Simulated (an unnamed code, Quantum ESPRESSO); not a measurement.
# ScS (Fm-3m): electron–phonon coupling with Quantum ESPRESSO, part 2 of 5

Each step names its level of theory.

So far. Step 2 (Relaxing cell and atoms): The largest force is now zero by symmetry and the largest stress component 0.0019 GPa. Step 3 (Second program, ground state): With these potentials, mesh and smearing the cell is at 0.02 GPa. The relaxed cell has a = 5.146 Å (conventional setting).

## (4) Second program, linear response: Fermi–Dirac smearing of 0.1 eV

Level of this step: DFT PBEsol, scalar-relativistic, plane waves, GBRV ultrasoft pseudopotentials (Quantum ESPRESSO).

ph.x gives each mode's frequency and linewidth; λ of a mode follows from Gaussian double-delta sums over the k mesh, here at four widths.

The input, ph.in:

```
phonons and couplings
&INPUTPH
  prefix          = 'x'
  outdir          = './tmp'
  tr2_ph          = 1.0d-15
  fildyn          = 'x.dyn'
  fildvscf        = 'dvscf'
  ldisp           = .true.
  nq1             = 2
  nq2             = 2
  nq3             = 2
  electron_phonon = 'simple'
  el_ph_ngauss    = 0
  el_ph_sigma     = 0.00734986
  el_ph_nsigma    = 4
  alpha_mix(1)    = 0.5
  amass(1)        = 44.9559
  amass(2)        = 32.06
/
```

Started as:

```console
OMP_NUM_THREADS=1 mpirun -n 4 ph.x -nk 4 -in ph.in > ph.x.log
```

The log of the run:

```text
[banner, memory and clock lines left out]
Program PHONON v.7.5

     ./tmp/x.save/

     IMPORTANT: XC functional enforced from input :
     Exchange-correlation= PBESOL
                           (   1   4  10   8   0   0   0)
     Any further DFT definition will be discarded
     Please, verify this is what you really want

     G-vector sticks info

     Check: negative core charge=   -0.000001
     Reading collected, re-writing distributed wavefunctions in ./tmp/

     Dynamical matrices for ( 2, 2, 2)  uniform grid of q-points
     (   3 q-points):
       N         xq(1)         xq(2)         xq(3)
       1   0.000000000   0.000000000   0.000000000
       2  -0.353553391  -0.353553391   0.353553391
       3  -0.707106781   0.000000000   0.000000000

     Number and degeneracy of irreps per q-point
       N         xq(1)         xq(2)         xq(3)   N irreps
       1   0.000000000   0.000000000   0.000000000       2
        3   3
       2  -0.353553391  -0.353553391   0.353553391       4
        1   2   1   2
       3  -0.707106781   0.000000000   0.000000000       4
        1   1   2   2

     Saving dvscf to file. Distribute only q points, not irreducible representations.

     Calculation of q =    0.0000000   0.0000000   0.0000000

     phonons and couplings

     bravais-lattice index     =            0
     lattice parameter (alat)  =       6.8768  a.u.
     unit-cell volume          =     229.9525 (a.u.)^3
     number of atoms/cell      =            2
     number of atomic types    =            2
     kinetic-energy cut-off    =      45.0000  Ry
     charge density cut-off    =     360.0000  Ry
     convergence threshold     =      1.0E-15
     beta                      =       0.5000
     number of iterations used =            4
     Exchange-correlation= PBESOL
                           (   1   4  10   8   0   0   0)

     celldm(1)=    6.87677  celldm(2)=    0.00000  celldm(3)=    0.00000
     celldm(4)=    0.00000  celldm(5)=    0.00000  celldm(6)=    0.00000

     crystal axes: (cart. coord. in units of alat)
               a(1) = (  0.0000  0.7071  0.7071 )
               a(2) = (  0.7071  0.0000  0.7071 )
               a(3) = (  0.7071  0.7071  0.0000 )

     reciprocal axes: (cart. coord. in units 2 pi/alat)
               b(1) = ( -0.7071  0.7071  0.7071 )
               b(2) = (  0.7071 -0.7071  0.7071 )
               b(3) = (  0.7071  0.7071 -0.7071 )

     Atoms inside the unit cell:

     Cartesian axes

     site n.  atom      mass           positions (alat units)
        1  Sc     44.9559   tau(    1) = (    0.70711    0.70711    0.70711  )
        2  S      32.0600   tau(    2) = (    0.00000    0.00000    0.00000  )

     Computing dynamical matrix for
                    q = (   0.0000000   0.0000000   0.0000000 )

     49 Sym.Ops. (with q -> -q+G )

     G cutoff =  431.2326  (  26469 G-vectors)     FFT grid: ( 45, 45, 45)
     G cutoff =  215.6163  (   9377 G-vectors)  smooth grid: ( 30, 30, 30)

     number of k points=    47  Fermi-Dirac smearing, width (Ry)=  0.0073

     PseudoPot. # 1 for Sc read from file:
     ./pseudo/Sc.upf
     Pseudo is Ultrasoft + core correction, Zval = 11.0
     Using radial grid of  849 points,  6 beta functions with:
                l(1) =   0
                l(2) =   0
                l(3) =   1
                l(4) =   1
                l(5) =   2
                l(6) =   2
     Q(r) pseudized with  6 coefficients,  rinner =    1.200   1.200   1.200
                                                       1.200   1.200

     PseudoPot. # 2 for S  read from file:
     ./pseudo/S.upf
     Pseudo is Ultrasoft + core correction, Zval =  6.0
     Using radial grid of  907 points,  6 beta functions with:
                l(1) =   0
                l(2) =   0
                l(3) =   1
                l(4) =   1
                l(5) =   2
                l(6) =   2
     Q(r) pseudized with  8 coefficients,  rinner =    1.300   1.300   1.300
                                                       1.300   1.300

     Mode symmetry, O_h (m-3m)  point group:

     Atomic displacements:
     There are    2 irreducible representations

     Representation     1      3 modes -  To be done

     Representation     2      3 modes -  To be done

     Alpha used in Ewald sum =   2.8000

     Representation #   1 modes #   1   2   3

     Self-consistent Calculation

     Pert. #  1: Fermi energy shift (Ry) =     8.2718E-25     2.1943E-37
     Pert. #  2: Fermi energy shift (Ry) =     4.1359E-25     5.0154E-37
     Pert. #  3: Fermi energy shift (Ry) =     1.3786E-24    -5.0154E-37

      thresh= 1.000E-02 alpha_mix =  0.500 |ddv_scf|^2 =  1.262E-07

     Pert. #  1: Fermi energy shift (Ry) =     3.4466E-26    -7.0407E-40
     Pert. #  2: Fermi energy shift (Ry) =    -1.2063E-25     6.1224E-41
     Pert. #  3: Fermi energy shift (Ry) =     3.4466E-26     0.0000E+00

      thresh= 3.552E-05 alpha_mix =  0.500 |ddv_scf|^2 =  3.060E-09

     Pert. #  1: Fermi energy shift (Ry) =     4.5236E-26     2.2959E-41
     Pert. #  2: Fermi energy shift (Ry) =    -2.1541E-27    -4.2091E-41
     Pert. #  3: Fermi energy shift (Ry) =     3.0158E-26     1.5306E-41

      thresh= 5.532E-06 alpha_mix =  0.500 |ddv_scf|^2 =  5.745E-10

     Pert. #  1: Fermi energy shift (Ry) =     1.2925E-26    -1.9898E-40
     Pert. #  2: Fermi energy shift (Ry) =    -2.5849E-26    -2.2959E-41
     Pert. #  3: Fermi energy shift (Ry) =    -3.8774E-26    -6.1224E-41

      thresh= 2.397E-06 alpha_mix =  0.500 |ddv_scf|^2 =  4.154E-12

     Pert. #  1: Fermi energy shift (Ry) =    -1.2925E-26    -1.1479E-41
     Pert. #  2: Fermi energy shift (Ry) =     8.6165E-27     7.6530E-42
     Pert. #  3: Fermi energy shift (Ry) =     1.2925E-26    -1.9132E-41

      thresh= 2.038E-07 alpha_mix =  0.500 |ddv_scf|^2 =  1.169E-13

     Pert. #  1: Fermi energy shift (Ry) =     1.2925E-26    -7.6530E-42
[...]
thresh= 3.418E-08 alpha_mix =  0.500 |ddv_scf|^2 =  6.036E-16

     End of self-consistent calculation

     Convergence has been achieved

     Representation #   2 modes #   4   5   6

     Self-consistent Calculation

[...]
thresh= 1.000E-02 alpha_mix =  0.500 |ddv_scf|^2 =  1.375E-06

[...]
thresh= 1.172E-04 alpha_mix =  0.500 |ddv_scf|^2 =  8.745E-09

[...]
thresh= 9.351E-06 alpha_mix =  0.500 |ddv_scf|^2 =  6.203E-10

[...]
thresh= 2.491E-06 alpha_mix =  0.500 |ddv_scf|^2 =  4.370E-11

[...]
Pert. #  2: Fermi energy shift (Ry) =    -1.0340E-25     1.8116E-41
[...]
./pseudo/S.upf
     Pseudo is Ultrasoft + core correction, Zval =  6.0
     Using radial grid of  907 points,  6 beta functions with:
[...]
Q(r) pseudized with  8 coefficients,  rinner =    1.300   1.300   1.300
                                                       1.300   1.300

     atomic species   valence    mass     pseudopotential
     Sc               11.00    44.95590     Sc( 1.00)
     S                 6.00    32.06000     S ( 1.00)

     48 Sym. Ops., with inversion, found

   Cartesian axes

     site n.     atom                  positions (alat units)
         1        Sc     tau(   1) = (   0.7071068   0.7071068   0.7071068  )
         2        S      tau(   2) = (   0.0000000   0.0000000   0.0000000  )

     number of k points=   204  Fermi-Dirac smearing, width (Ry)=  0.0073

     Number of k-points >= 100: set verbosity='high' to print them.

     Dense  grid:    26469 G-vectors     FFT dimensions: (  45,  45,  45)

     Smooth grid:     9377 G-vectors     FFT dimensions: (  30,  30,  30)

     Check: negative core charge=   -0.000001

     The potential is recalculated from file :
     ./tmp/_ph0/x.q_3/x.save/charge-density

     Starting wfcs are   17 atomic +    1 random wfcs

     Band Structure Calculation
     Davidson diagonalization with overlap

     ethr =  5.88E-11,  avg # of iterations = 18.3

     End of band structure calculation

     Number of k-points >= 100: set verbosity='high' to print the bands.

     the Fermi energy is    12.5364 ev

     Writing config to output data dir ./tmp/_ph0/x.q_3/x.save/ :
     XML data file

     phonons and couplings

     bravais-lattice index     =            0
     lattice parameter (alat)  =       6.8768  a.u.
     unit-cell volume          =     229.9525 (a.u.)^3
     number of atoms/cell      =            2
     number of atomic types    =            2
     kinetic-energy cut-off    =      45.0000  Ry
     charge density cut-off    =     360.0000  Ry
     convergence threshold     =      1.0E-15
     beta                      =       0.5000
     number of iterations used =            4
     Exchange-correlation= PBESOL
                           (   1   4  10   8   0   0   0)

     celldm(1)=    6.87677  celldm(2)=    0.00000  celldm(3)=    0.00000
     celldm(4)=    0.00000  celldm(5)=    0.00000  celldm(6)=    0.00000

     crystal axes: (cart. coord. in units of alat)
               a(1) = (  0.0000  0.7071  0.7071 )
               a(2) = (  0.7071  0.0000  0.7071 )
               a(3) = (  0.7071  0.7071  0.0000 )

     reciprocal axes: (cart. coord. in units 2 pi/alat)
               b(1) = ( -0.7071  0.7071  0.7071 )
               b(2) = (  0.7071 -0.7071  0.7071 )
               b(3) = (  0.7071  0.7071 -0.7071 )

     Atoms inside the unit cell:

     Cartesian axes

     site n.  atom      mass           positions (alat units)
        1  Sc     44.9559   tau(    1) = (    0.70711    0.70711    0.70711  )
        2  S      32.0600   tau(    2) = (    0.00000    0.00000    0.00000  )

     Computing dynamical matrix for
                    q = (  -0.7071068   0.0000000   0.0000000 )

     17 Sym.Ops. (with q -> -q+G )

     G cutoff =  431.2326  (  26469 G-vectors)     FFT grid: ( 45, 45, 45)
     G cutoff =  215.6163  (   9377 G-vectors)  smooth grid: ( 30, 30, 30)

     number of k points=   204  Fermi-Dirac smearing, width (Ry)=  0.0073

     PseudoPot. # 1 for Sc read from file:
     ./pseudo/Sc.upf
     Pseudo is Ultrasoft + core correction, Zval = 11.0
     Using radial grid of  849 points,  6 beta functions with:
[...]
l(5) =   2
                l(6) =   2
     Q(r) pseudized with  6 coefficients,  rinner =    1.200   1.200   1.200
                                                       1.200   1.200

     PseudoPot. # 2 for S  read from file:
     ./pseudo/S.upf
     Pseudo is Ultrasoft + core correction, Zval =  6.0
     Using radial grid of  907 points,  6 beta functions with:
                l(1) =   0
                l(2) =   0
                l(3) =   1
                l(4) =   1
                l(5) =   2
                l(6) =   2
     Q(r) pseudized with  8 coefficients,  rinner =    1.300   1.300   1.300
                                                       1.300   1.300

     Mode symmetry, D_4h(4/mmm) point group:

     Atomic displacements:
     There are    4 irreducible representations

     Representation     1      1 modes -  To be done

     Representation     2      1 modes -  To be done

     Representation     3      2 modes -  To be done

     Representation     4      2 modes -  To be done

     Alpha used in Ewald sum =   2.8000

     Representation #   1 mode #   1

     Self-consistent Calculation

[...]
End of self-consistent calculation

     Convergence has been achieved

     Representation #   2 mode #   2

     Self-consistent Calculation

[...]
End of self-consistent calculation

     Convergence has been achieved

     Representation #   3 modes #   3   4

     Self-consistent Calculation

[...]
End of self-consistent calculation

     Convergence has been achieved

     Representation #   4 modes #   5   6

     Self-consistent Calculation

      thresh= 1.000E-02 alpha_mix =  0.500 |ddv_scf|^2 =  5.650E-06

      thresh= 2.377E-04 alpha_mix =  0.500 |ddv_scf|^2 =  1.160E-07

      thresh= 3.406E-05 alpha_mix =  0.500 |ddv_scf|^2 =  2.681E-09

      thresh= 5.178E-06 alpha_mix =  0.500 |ddv_scf|^2 =  1.492E-10

      thresh= 1.221E-06 alpha_mix =  0.500 |ddv_scf|^2 =  1.717E-12

      thresh= 1.310E-07 alpha_mix =  0.500 |ddv_scf|^2 =  1.379E-14

      thresh= 1.174E-08 alpha_mix =  0.500 |ddv_scf|^2 =  1.964E-15

      thresh= 4.432E-09 alpha_mix =  0.500 |ddv_scf|^2 =  7.468E-18

     End of self-consistent calculation

     Convergence has been achieved

     Number of q in the star =    3
     List of q in the star:
          1  -0.707106781   0.000000000   0.000000000
          2   0.000000000   0.000000000  -0.707106781
          3   0.000000000  -0.707106781   0.000000000

     Diagonalizing the dynamical matrix

     q = (   -0.707106781   0.000000000   0.000000000 )

 **************************************************************************
     freq (    1) =       3.441799 [THz] =     114.806062 [cm-1]
     freq (    2) =       3.441799 [THz] =     114.806062 [cm-1]
     freq (    3) =       3.752366 [THz] =     125.165464 [cm-1]
     freq (    4) =       9.723774 [THz] =     324.350175 [cm-1]
     freq (    5) =       9.723774 [THz] =     324.350175 [cm-1]
     freq (    6) =      10.102322 [THz] =     336.977192 [cm-1]
 **************************************************************************

     Mode symmetry, D_4h(4/mmm) point group:

     freq (   1-   2) =        114.8  [cm-1]   --> E_u  X_5' M_5'
     freq (   3-   3) =        125.2  [cm-1]   --> A_2u X_4' M_4'
     freq (   4-   5) =        324.4  [cm-1]   --> E_u  X_5' M_5'
     freq (   6-   6) =        337.0  [cm-1]   --> A_2u X_4' M_4'

     Gaussian Broadening:   0.007 Ry, ngauss=   0
     DOS =  5.763129 states/spin/Ry/Unit Cell at Ef= 12.554826 eV
     double delta at Ef = 60.407656
[...]
Gaussian Broadening:   0.015 Ry, ngauss=   0
     DOS =  7.019015 states/spin/Ry/Unit Cell at Ef= 12.546507 eV
     double delta at Ef = 83.354794
[...]
Gaussian Broadening:   0.022 Ry, ngauss=   0
     DOS =  7.083274 states/spin/Ry/Unit Cell at Ef= 12.526623 eV
     double delta at Ef = 83.393349
[...]
lambda(    5)=  0.0163   gamma=   10.41 GHz
     lambda(    6)=  0.0132   gamma=    9.12 GHz

     Gaussian Broadening:   0.029 Ry, ngauss=   0
     DOS =  6.986902 states/spin/Ry/Unit Cell at Ef= 12.504082 eV
     double delta at Ef = 83.325005
     lambda(    1)=  0.0358   gamma=    2.83 GHz
     lambda(    2)=  0.0358   gamma=    2.83 GHz
     lambda(    3)=  0.0726   gamma=    6.82 GHz
     lambda(    4)=  0.0220   gamma=   13.88 GHz
     lambda(    5)=  0.0220   gamma=   13.88 GHz
     lambda(    6)=  0.0145   gamma=    9.85 GHz
```

This step gave:

| Item | Value |
| --- | --- |
| highest frequency, solved or plainly interpolated | 337.0 cm⁻¹ |
| omega log against width | 13.8, 13.05, 13.09, 13.2 meV, at widths 0.1 to 0.4 eV |

As ph.x prints them, no sum rule imposed; at the zone centre the sum is no linewidth. Double-delta sums:

| q1 | q2 | q3 | star | mode | omega (meV) | lambda_q, sigma 0.1 eV | lambda_q, sigma 0.2 eV | lambda_q, sigma 0.3 eV | lambda_q, sigma 0.4 eV | half width at sigma 0.2 (meV) |
| --- | --- | --- | --- | --- | --- | --- | --- | --- | --- | --- |
| 0 | 0 | 0 | 1 | 1 | 0.5097 | 0 | 0 | 0 | 0 | 4.14e-5 |
| 0 | 0 | 0 | 1 | 2 | 0.5097 | 0 | 0 | 0 | 0 | 4.14e-5 |
| 0 | 0 | 0 | 1 | 3 | 0.5097 | 0 | 0 | 0 | 0 | 4.14e-5 |
| 0 | 0 | 0 | 1 | 4 | 39.93 | 0.0534 | 0.0541 | 0.0432 | 0.038 | 0.1397 |
| 0 | 0 | 0 | 1 | 5 | 39.93 | 0.0534 | 0.0541 | 0.0432 | 0.038 | 0.1397 |
| 0 | 0 | 0 | 1 | 6 | 39.93 | 0.0534 | 0.0541 | 0.0432 | 0.038 | 0.1397 |
| 0 | 0 | -0.5 | 4 | 1 | 11.78 | 0.413 | 2.482 | 2.48 | 2.208 | 0.5582 |
| 0 | 0 | -0.5 | 4 | 2 | 23.3 | 0.0157 | 0.0962 | 0.1028 | 0.0944 | 0.0847 |
| 0 | 0 | -0.5 | 4 | 3 | 23.3 | 0.0157 | 0.0962 | 0.1028 | 0.0944 | 0.0847 |
| 0 | 0 | -0.5 | 4 | 4 | 35.05 | 0.0149 | 0.0328 | 0.0288 | 0.0254 | 0.06534 |
| 0 | 0 | -0.5 | 4 | 5 | 35.05 | 0.0149 | 0.0328 | 0.0288 | 0.0254 | 0.06534 |
| 0 | 0 | -0.5 | 4 | 6 | 39.66 | 0.0045 | 0.0273 | 0.0323 | 0.0303 | 0.06944 |
| 0 | -0.5 | -0.5 | 3 | 1 | 14.23 | 0.0038 | 0.0195 | 0.0296 | 0.0358 | 0.00641 |
| 0 | -0.5 | -0.5 | 3 | 2 | 14.23 | 0.0038 | 0.0195 | 0.0296 | 0.0358 | 0.00641 |
| 0 | -0.5 | -0.5 | 3 | 3 | 15.52 | 0.0141 | 0.0545 | 0.0627 | 0.0726 | 0.02126 |
| 0 | -0.5 | -0.5 | 3 | 4 | 40.21 | 0.0075 | 0.0153 | 0.0163 | 0.022 | 0.04007 |
| 0 | -0.5 | -0.5 | 3 | 5 | 40.21 | 0.0075 | 0.0153 | 0.0163 | 0.022 | 0.04007 |
| 0 | -0.5 | -0.5 | 3 | 6 | 41.78 | 0.0036 | 0.0128 | 0.0132 | 0.0145 | 0.03615 |

Mean over the q mesh without its centre; few wavevectors enter, so none of the widths can be taken as converged. Table of coupling constant λ, lambda by Gaussian width:

| Gaussian width (eV) | coupling constant λ, lambda |
| --- | --- |
| 0.100 | 0.291 |
| 0.200 | 1.64 |
| 0.300 | 1.66 |
| 0.400 | 1.50 |

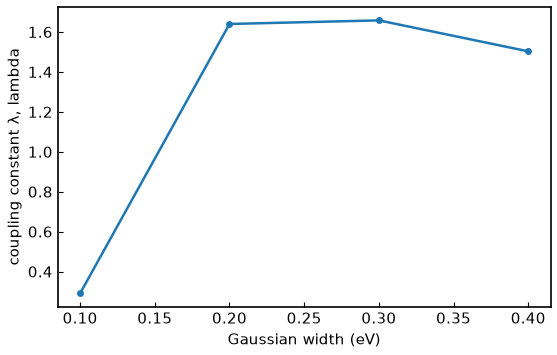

Coupling constant λ, lambda, plotted against Gaussian width.

λ runs from 0.291 at 0.1 eV to 1.50 at 0.4 eV.

(Continued in part 3 of 5.)

[Logs are printed without paths, hosts, clocks, repeated set-up lines and the standing remarks that a program may print on its own settings, such as how far it seeks lower states.]

[Hosts, paths, dates, database ids (printed as entryN), source tags and the programs' standing remarks are cut or masked in the printed files.]
